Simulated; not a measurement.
# C₃H₇Al: one molecule under many settings, part 2 of 2

Gaussian basis; the settings change from run to run. Earlier steps stand in the parts before.

## (8) r2SCAN/cc-pVTZ-DK

The input, in.yaml:

```yaml
crystal:
  periodic: [false, false, false]
  atoms:
    - {symbol: C, position_ang: [0.199745, 0.703500, -0.542731]}
    - {symbol: C, position_ang: [-0.734879, 0.721697, 0.704061]}
    - {symbol: Al, position_ang: [-0.023359, -1.066664, 1.048719]}
    - {symbol: C, position_ang: [0.586299, -0.786083, -0.787828]}
    - {symbol: H, position_ang: [1.105398, 1.274348, -0.317639]}
    - {symbol: H, position_ang: [-0.257204, 1.171742, -1.420627]}
    - {symbol: H, position_ang: [-0.611571, 1.582263, 1.362095]}
    - {symbol: H, position_ang: [-1.789650, 0.687579, 0.408183]}
    - {symbol: H, position_ang: [0.072754, -2.142765, 2.221396]}
    - {symbol: H, position_ang: [1.605186, -0.947474, -1.140842]}
    - {symbol: H, position_ang: [-0.087217, -1.255142, -1.514185]}
basis:
  gaussian: {orbitals: cc-pVTZ-DK}
hamiltonian: {xc: {name: r2SCAN}}
output: {forces: true}
```

Command:

```bash
dft run in.yaml --threads 2 --pin off --events-out ev --progress --plain --max-ram 4352MiB
```

The log of the run:

```text
Functional definition: r2SCAN
  name "r2SCAN"
  cite "Furness, Kaplan, Ning, Perdew & Sun, J. Phys. Chem. Lett. 11, 8208 (2020) doi:10.1021/acs.jpclett.0c02405"
  cite "Furness, Kaplan, Ning, Perdew & Sun, J. Phys. Chem. Lett. 11, 9248 (2020) doi:10.1021/acs.jpclett.0c03077"
  parent r2scan
  parameter k0 = 0.174
  parameter k1 = 0.065
  parameter a1 = 4.9479
  exchange = r2scan_x(k0 = k0, k1 = k1, a1 = a1)
  correlation = r2scan_c
1185 factors; their error is unknown
mean field evaluation 1: about -9818.0351 eV, gradient 7.7e1 eV
mean field evaluation 2: about -9727.6985 eV, gradient 1.6e2 eV
mean field evaluation 4: about -9832.5876 eV, gradient 1.1e1 eV
mean field evaluation 8: about -9832.9067 eV, gradient 2.9e-1 eV
mean field evaluation 16: about -9832.8803 eV, gradient 2.9e-4 eV
mean field -9832.88027930 eV, -361.3516852987 hartree, gradient 1.7e-5 eV, S^2 0.000000; 0 other end points of the search recorded, 0 dependent functions left out
the calculation of the forces begins
reference -9832.88029347 eV, -361.3516858193 hartree; 19, 19 occupied and 203, 203 virtual orbitals, 1185 factors
Total energy: -9832.88029347 eV, -361.3516858193 hartree
Relativity: scalar
Atom 0 at     0.199745     0.703500    -0.542731 Å, force     0.059149     0.151914    -0.101185 eV/Å
Atom 1 at    -0.734879     0.721697     0.704061 Å, force    -0.108550     0.048223     0.140645 eV/Å
Atom 2 at    -0.023359    -1.066664     1.048719 Å, force     0.003270    -0.054187     0.057665 eV/Å
Atom 3 at     0.586299    -0.786083    -0.787828 Å, force     0.072000    -0.157412    -0.062764 eV/Å
Atom 4 at     1.105398     1.274348    -0.317639 Å, force    -0.012238    -0.010900     0.000196 eV/Å
Atom 5 at    -0.257204     1.171742    -1.420627 Å, force     0.002388     0.003497    -0.001414 eV/Å
Atom 6 at    -0.611571     1.582263     1.362095 Å, force    -0.022566    -0.000610    -0.024143 eV/Å
Atom 7 at    -1.789650     0.687579     0.408183 Å, force     0.011722     0.019600    -0.000640 eV/Å
Atom 8 at     0.072754    -2.142765     2.221396 Å, force     0.003315    -0.016207     0.019308 eV/Å
Atom 9 at     1.605186    -0.947474    -1.140842 Å, force    -0.025659     0.002808    -0.020821 eV/Å
Atom 10 at    -0.087217    -1.255142    -1.514185 Å, force     0.017169     0.013273    -0.006848 eV/Å
Dipole moment:    -0.007499     0.003545    -0.010230 e Å
```

Run time: 6.5 s. Hardware: 2 threads of Arm Neoverse V2, shared host; peak memory 0.28 GiB.

Largest force 0.192 eV/Å, dipole 0.06 D.

## (9) B2GP-PLYP/cc-pVTZ-DK

Options: charge +1, multiplicity 2, atoms shaken by 0.03 Å.

The input, in.yaml:

```yaml
crystal:
  periodic: [false, false, false]
  atoms:
    - {symbol: C, position_ang: [0.252724, 0.738637, -0.504315]}
    - {symbol: C, position_ang: [-0.722997, 0.711529, 0.741491]}
    - {symbol: Al, position_ang: [-0.011122, -1.029044, 1.059906]}
    - {symbol: C, position_ang: [0.605306, -0.802598, -0.770858]}
    - {symbol: H, position_ang: [1.101499, 1.339866, -0.278937]}
    - {symbol: H, position_ang: [-0.315454, 1.162571, -1.432311]}
    - {symbol: H, position_ang: [-0.595403, 1.572049, 1.362460]}
    - {symbol: H, position_ang: [-1.826863, 0.679062, 0.438203]}
    - {symbol: H, position_ang: [0.038389, -2.165167, 2.258351]}
    - {symbol: H, position_ang: [1.582357, -0.930053, -1.114972]}
    - {symbol: H, position_ang: [-0.119836, -1.250268, -1.561791]}
basis:
  gaussian: {orbitals: cc-pVTZ-DK}
total_charge: 1
magnetization: {spin_polarized: true, initial_magnetization: 1}
hamiltonian: {xc: {name: B2GP-PLYP}}
output: {forces: true}
```

Launched as before.

The log of the run:

```text
Functional definition: B2GP-PLYP
  name "B2GP-PLYP"
  cite "Karton, Tarnopolsky, Lamère, Schatz & Martin, J. Phys. Chem. A 112, 12868 (2008) doi:10.1021/jp801805p"
  cite "Becke, Phys. Rev. A 38, 3098 (1988) doi:10.1103/PhysRevA.38.3098"
  cite "Lee, Yang & Parr, Phys. Rev. B 37, 785 (1988) doi:10.1103/PhysRevB.37.785"
  parameter a = 0.65
  parameter c = 0.36
  exchange = (1 - a)*b88_x + a*exact_x
  correlation = (1 - c)*lyp_c + c*(mp2_os + mp2_ss)
1267 factors; integrals over basis functions are off by at most 1.1e-3 eV
mean field evaluation 1: about -9797.5000 eV, gradient 5.0e1 eV
mean field evaluation 2: about -9797.6537 eV, gradient 5.0e1 eV
mean field evaluation 4: about -9811.2263 eV, gradient 4.4e0 eV
mean field evaluation 8: about -9811.4861 eV, gradient 9.8e-1 eV
mean field evaluation 16: about -9811.5177 eV, gradient 2.2e-1 eV
mean field evaluation 32: about -9811.4228 eV, gradient 2.6e0 eV
mean field -9811.57916679 eV, -360.5688838524 hartree, gradient 2.3e-6 eV, S^2 0.776061; 4 other end points of the search recorded, 0 dependent functions left out
8 core orbitals not correlated: weight in the atoms' cores, before any rotation towards them, 1.000 or more for the frozen orbitals, at most 0.000 for the correlated occupied ones
reference -9811.57929228 eV, -360.5688884640 hartree; 11, 10 occupied and 203, 204 virtual orbitals, 1267 factors
second order -17.80302881 eV of doubles, -0.00000000 eV of singles
the calculation of the forces begins
mean field evaluation 64: about -9811.4532 eV, gradient 4.7e-1 eV
Total energy: -9817.98838265 eV, -360.8044181910 hartree
Relativity: scalar
Atom 0 at     0.252724     0.738637    -0.504315 Å, force    -1.492053    -1.795038     0.585884 eV/Å
Atom 1 at    -0.722997     0.711529     0.741491 Å, force    -1.971322     1.302667    -0.700650 eV/Å
Atom 2 at    -0.011122    -1.029044     1.059906 Å, force    -0.563073    -0.001350     1.037796 eV/Å
Atom 3 at     0.605306    -0.802598    -0.770858 Å, force    -1.438051     1.158219    -3.614418 eV/Å
Atom 4 at     1.101499     1.339866    -0.278937 Å, force     0.733658     0.076987     0.138437 eV/Å
Atom 5 at    -0.315454     1.162571    -1.432311 Å, force     0.553367    -1.197875     1.219835 eV/Å
Atom 6 at    -0.595403     1.572049     1.362460 Å, force    -0.044492     0.393816     0.355146 eV/Å
Atom 7 at    -1.826863     0.679062     0.438203 Å, force     1.512945    -0.054565     0.401935 eV/Å
Atom 8 at     0.038389    -2.165167     2.258351 Å, force     0.133838     0.303750    -0.642786 eV/Å
Atom 9 at     1.582357    -0.930053    -1.114972 Å, force     1.478762    -0.523332    -0.445185 eV/Å
Atom 10 at    -0.119836    -1.250268    -1.561791 Å, force     1.096421     0.336721     1.664006 eV/Å
Dipole moment:     0.069029    -0.232514     0.013720 e Å
```

It took 56 s on 2 threads of Arm Neoverse V2, shared host; peak memory 1.1 GiB.

Largest force 4.059 eV/Å, ⟨S²⟩ 0.776.

## (10) r2SCANh/def2-mTZVP

Set apart from the defaults: D4 dispersion, the search for lower states set to off.

The input, in.yaml:

```yaml
crystal:
  periodic: [false, false, false]
  atoms:
    - {symbol: C, position_ang: [0.199745, 0.703500, -0.542731]}
    - {symbol: C, position_ang: [-0.734879, 0.721697, 0.704061]}
    - {symbol: Al, position_ang: [-0.023359, -1.066664, 1.048719]}
    - {symbol: C, position_ang: [0.586299, -0.786083, -0.787828]}
    - {symbol: H, position_ang: [1.105398, 1.274348, -0.317639]}
    - {symbol: H, position_ang: [-0.257204, 1.171742, -1.420627]}
    - {symbol: H, position_ang: [-0.611571, 1.582263, 1.362095]}
    - {symbol: H, position_ang: [-1.789650, 0.687579, 0.408183]}
    - {symbol: H, position_ang: [0.072754, -2.142765, 2.221396]}
    - {symbol: H, position_ang: [1.605186, -0.947474, -1.140842]}
    - {symbol: H, position_ang: [-0.087217, -1.255142, -1.514185]}
basis:
  gaussian: {orbitals: def2-mTZVP}
hamiltonian: {xc: {name: r2SCANh}, dispersion: d4}
scf: {lower_state_search: off}
output: {forces: true}
```

Same command.

The log of the run:

```text
Functional definition: r2SCANh
  name "r2SCANh"
  cite "Bursch, Neugebauer, Ehlert & Grimme, J. Chem. Phys. 156, 134105 (2022) doi:10.1063/5.0086040"
  cite "Furness, Kaplan, Ning, Perdew & Sun, J. Phys. Chem. Lett. 11, 8208 (2020) doi:10.1021/acs.jpclett.0c02405"
  cite "Furness, Kaplan, Ning, Perdew & Sun, J. Phys. Chem. Lett. 11, 9248 (2020) doi:10.1021/acs.jpclett.0c03077"
  parent r2scan
  parameter a = 0.1
  parameter k0 = 0.174
  parameter k1 = 0.065
  parameter a1 = 4.9479
  exchange = (1 - a)*r2scan_x(k0 = k0, k1 = k1, a1 = a1) + a*exact_x
  correlation = r2scan_c
these checks for a lower state are left out or cut short: stability, starts, cluster_reference, orbital_swaps, neighbouring_geometries, increment
974 factors; integrals over basis functions are off by at most 1.1e-3 eV
mean field evaluation 1: about -9805.5111 eV, gradient 7.4e1 eV
mean field evaluation 2: about -9781.6283 eV, gradient 1.1e2 eV
mean field evaluation 4: about -9818.8914 eV, gradient 3.9e0 eV
mean field evaluation 8: about -9818.9892 eV, gradient 2.8e-1 eV
mean field evaluation 16: about -9818.9894 eV, gradient 3.5e-5 eV
mean field -9818.98942291 eV, -360.8412057420 hartree, gradient 2.4e-6 eV, S^2 0.000000; 0 other end points of the search recorded, 0 dependent functions left out
the calculation of the forces begins
reference -9818.98943527 eV, -360.8412061962 hartree; 19, 19 occupied and 81, 81 virtual orbitals, 974 factors
Total energy: -9819.04030919 eV, -360.8430757783 hartree
Atom 0 at     0.199745     0.703500    -0.542731 Å, force     0.020775     0.103769    -0.086511 eV/Å
Atom 1 at    -0.734879     0.721697     0.704061 Å, force    -0.057771    -0.019943     0.086993 eV/Å
Atom 2 at    -0.023359    -1.066664     1.048719 Å, force     0.025382    -0.046643     0.069629 eV/Å
Atom 3 at     0.586299    -0.786083    -0.787828 Å, force     0.017062    -0.104886     0.002994 eV/Å
Atom 4 at     1.105398     1.274348    -0.317639 Å, force    -0.023932    -0.016121    -0.004878 eV/Å
Atom 5 at    -0.257204     1.171742    -1.420627 Å, force     0.012364     0.003005     0.007921 eV/Å
Atom 6 at    -0.611571     1.582263     1.362095 Å, force    -0.015194     0.000883    -0.031406 eV/Å
Atom 7 at    -1.789650     0.687579     0.408183 Å, force     0.020011     0.043585    -0.017829 eV/Å
Atom 8 at     0.072754    -2.142765     2.221396 Å, force     0.002082    -0.014253     0.016242 eV/Å
Atom 9 at     1.605186    -0.947474    -1.140842 Å, force    -0.026047     0.013150    -0.019340 eV/Å
Atom 10 at    -0.087217    -1.255142    -1.514185 Å, force     0.025268     0.037455    -0.023815 eV/Å
Dipole moment:    -0.013891    -0.004436    -0.007827 e Å
Checks for a lower state left out: stability, starts, cluster_reference, orbital_swaps, neighbouring_geometries, increment
```

Run time: 2.5 s. Hardware: 2 threads of Arm Neoverse V2, shared host.

Largest force 0.137 eV/Å, dipole 0.08 D.

## (11) All runs side by side

| level | charge | multiplicity | geometry | functions | energy (eV) | time |
| --- | --- | --- | --- | --- | --- | --- |
| B2PLYP/x2c-TZVPPall | 0 | 1 | relaxed | 233 | -9829.365 | 18 s |
| wPBEh/cc-pVTZ | 0 | 1 | scaled | 222 | -9815.484 | 4.5 s |
| revPBE/def2-mTZVP | 0 | 3 | relaxed | 100 | -9815.743 | 16 s |
| B2GP-PLYP/x2c-TZVPPall | 0 | 1 | relaxed | 233 | -9827.597 | 18 s |
| PBE0/def2-SVPD | 1 | 2 | relaxed, point charge | 140 | -9796.322 | 28 s |
| PBE-QIDH/def2-TZVPP | 0 | 1 | scaled | 233 | -9810.699 | 9.5 s |
| r2SCAN/cc-pVTZ-DK | 0 | 1 | relaxed | 222 | -9832.880 | 6.5 s |
| B2GP-PLYP/cc-pVTZ-DK | 1 | 2 | shaken | 222 | -9817.988 | 56 s |
| r2SCANh/def2-mTZVP | 0 | 1 | relaxed | 100 | -9819.040 | 2.5 s |

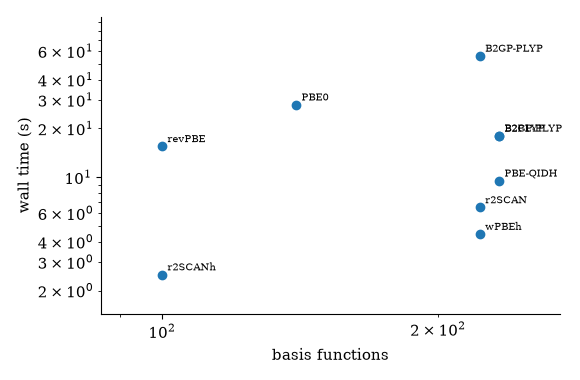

Wall time against the number of basis functions (shared host).

## (12) What came out

What follows sums up all 2 parts.

| quantity | value |
| --- | --- |
| runs | 9 |
| quickest | r2SCANh/def2-mTZVP, 2.5 s |
| slowest | B2GP-PLYP/cc-pVTZ-DK, 56 s |
| spread of total energies, same state and geometry | 13.8 eV |
| dipole, same state and geometry | 0.06 to 0.10 D |

Run time spans a factor of 22, from r2SCANh/def2-mTZVP to B2GP-PLYP/cc-pVTZ-DK. The jobs differ in tasks and options as well as level. Total energies at one charge and spin differ by 14 eV between levels, so only differences within one level mean anything. Some of these runs are scalar-relativistic and others not, which shifts the totals of all-electron atoms past neon by eV; core potentials, where a basis has them, take the core out of the total altogether. At the PBE0-D4/def2-TZVP geometry and in the same state, runs without warnings or point charges leave forces up to 0.41 eV/Å (B2PLYP/x2c-TZVPPall), against 1.6 eV/Å where the atoms were moved.
